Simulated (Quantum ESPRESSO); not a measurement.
## CoCl2: 7 runs along one coordinate

System: CoCl2 (R-3m, 3 atoms in the cell).
Method: Kohn-Sham DFT of a periodic cell, LDA, GBRV 1.5 LDA, spin-polarised (Quantum ESPRESSO 7.5).

The 7 runs differ only in the geometry, by an even scaling of the cell at fixed fractional positions. The structure derives from an entry of the Crystallography Open Database.

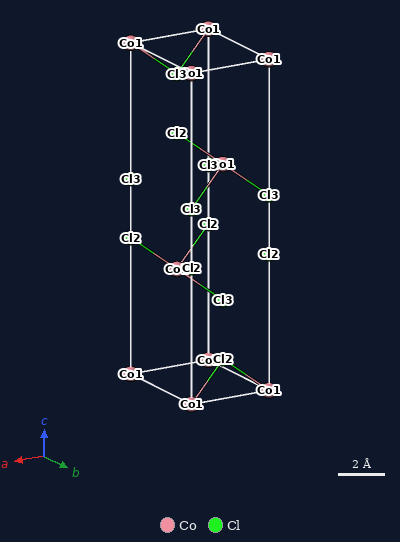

Figure 1. The structure of run 4 (ball-and-stick view of the cell 3 times as large as that of the calculation, set on its symmetry axes, seen at an oblique angle; atoms are numbered from 1 in the order of the input). An atom can appear more than once, as a periodic image.

### Input of run 4
```
&CONTROL
  calculation = 'scf'
  prefix = 'pwscf'
  outdir = './tmp'
  pseudo_dir = './pseudo'
  tstress = .true.
  disk_io = 'nowf'
/
&SYSTEM
  ibrav = 0
  nat = 3
  ntyp = 2
  ecutwfc = 56
  ecutrho = 448
  nbnd = 26
  occupations = 'smearing'
  smearing = 'fd'
  degauss = 0.00367493
  nspin = 2
  starting_magnetization(1) = 0.1176
  starting_magnetization(2) = 0
/
&ELECTRONS
  conv_thr = 6d-10
  electron_maxstep = 120
  mixing_beta = 0.3
/
ATOMIC_SPECIES
Co    58.9332 co_lda_v1.2.uspp.F.UPF
Cl    35.4500 cl_lda_v1.4.uspp.F.UPF
CELL_PARAMETERS angstrom
   1.7765000000    1.0256627532    5.7863333333
  -1.7765000000    1.0256627532    5.7863333333
   0.0000000000   -2.0513255064    5.7863333333
ATOMIC_POSITIONS crystal
Co     0.0000000000    0.0000000000    0.0000000000
Cl     0.4108666667    0.4108666667    0.4108666667
Cl     0.5891333333    0.5891333333    0.5891333333
K_POINTS automatic
8 8 8 0 0 0
```

Command:
```bash
OMP_NUM_THREADS=1 mpirun -n 2 pw.x -nk 2 -in pw.in > pw.out
```

Run 2 differs from it as follows:
```diff
-   1.7765000000    1.0256627532    5.7863333333
-  -1.7765000000    1.0256627532    5.7863333333
-   0.0000000000   -2.0513255064    5.7863333333
+   1.7524903000    1.0118007465    5.7081300531
+  -1.7524903000    1.0118007465    5.7081300531
+   0.0000000000   -2.0236014929    5.7081300531
```

### Results, with one run withheld

```csv
run,volume per atom (Å³),"free energy per atom, from the lowest run given (meV)",pressure (GPa)
1,19.821,0.00,−3.56
2,20.243,?,?
3,20.665,24.69,−5.81
4,21.086,41.11,−6.74
5,21.508,59.83,−7.55
6,21.930,80.56,−8.27
7,22.352,103.06,−8.90
```

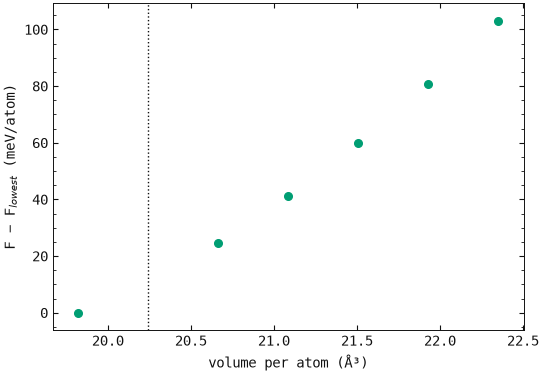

Figure 2. Free energy per atom of the runs given; the dotted line marks run 2.

Fit the runs given and predict run 2.

A cubic polynomial in V^(−2/3) (the Birch–Murnaghan form), fitted to the 6 runs given, misses them by at most 0.01 meV per atom. With x = V^(−2/3) − 0.13055 Å⁻², it reads F = 45.944 − 10529 x + 4.6851e+05 x² + 1.3937e+06 x³ (meV per atom). At run 2 it gives 10.86 meV per atom, and the run itself gives 10.86. The slope of the fit gives a pressure −dF/dV of −4.71 GPa there, and the run prints −4.77 GPa. The two needn't agree exactly: the fit is approximate, and the printed stress is taken on a finite basis. The fit has no minimum inside this range.

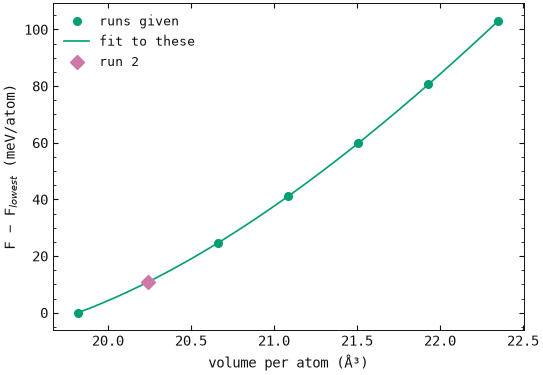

Figure 3. The fit and the withheld run.

### Some lines of the output (run 2)
```
[...]
     total energy              =    -365.01316917 Ry
     total energy              =    -365.01298484 Ry
     total energy              =    -365.01333312 Ry
     total energy              =    -365.01334787 Ry
     total energy              =    -365.01335249 Ry
     total energy              =    -365.01335274 Ry
     total energy              =    -365.01335279 Ry
     total energy              =    -365.01335280 Ry
     total energy              =    -365.01335281 Ry
     the Fermi energy is     5.7480 ev
!    total energy              =    -365.01335281 Ry
     The total energy is F=E-TS. E is the sum of the following terms:
     Computing stress (Cartesian axis) and pressure
          total   stress  (Ry/bohr**3)                   (kbar)     P=      -47.66
```

Notes on the run: negative rho.

Run times: 7 timed runs behind this (LDA single point; inputs of 3 atoms) took 82 to 93 s of wall time each (median 90 s), on 2 MPI ranks of AMD EPYC 9R45 (Zen 5). The hosts were shared with other jobs, which can slow a run.
